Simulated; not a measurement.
# CsI: density of states around the gap, and what it means for S

CsI (space group Pm3̄m, No. 221), with a = 4.567 Å. The bands were computed in Quantum ESPRESSO with PBE on 14 × 14 × 14 k-points. The Boltzmann equation is solved for rigid bands with a constant relaxation time τ.

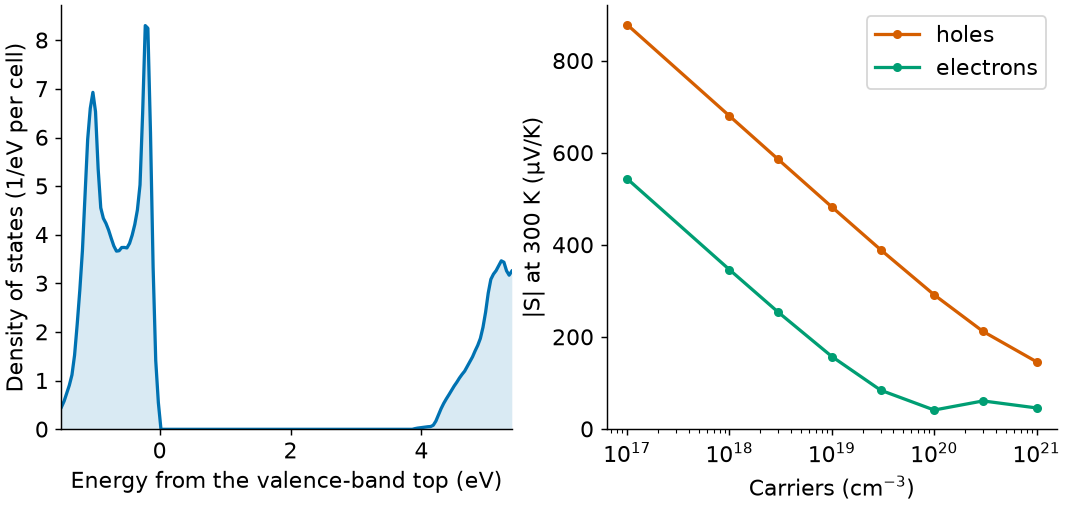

The computed gap is 3.88 eV; gaps from PBE are as a rule too small. Within 0.3 eV of the edges of the gap the cell has 1.5 states below and 0.012 above, both spins counted. Where an edge holds more states, the same number of carriers leaves the Fermi level further out of the band, so |S| is larger for holes: 292 against 41 µV/K for electrons at 10²⁰ cm⁻³. Spin–orbit coupling is left out; it would split the bands at the edges, which can change the curves for holes most.

Wall times in the study that this comes from, which may hold more runs than are used here (Quantum ESPRESSO's pw.x, PBE, CsI, 2 atoms, cutoff 70 Ry), all on 4 MPI ranks of Arm Neoverse V1, shared host:

| run | k-mesh | dense mesh | wall time |
| --- | --- | --- | --- |
| SCF | 4×4×4 | – | 4.5 s |
| SCF | 6×6×6 | – | 9.3 s |
| states at fixed density | 14×14×14 | 14×14×14 | 56 s |
| bands at fixed density | – | – | 95 s |

Each time is that of one step. Some steps read the files of earlier runs, which need not all be listed here.

[This study's Quantum ESPRESSO runs used version 7.5.]
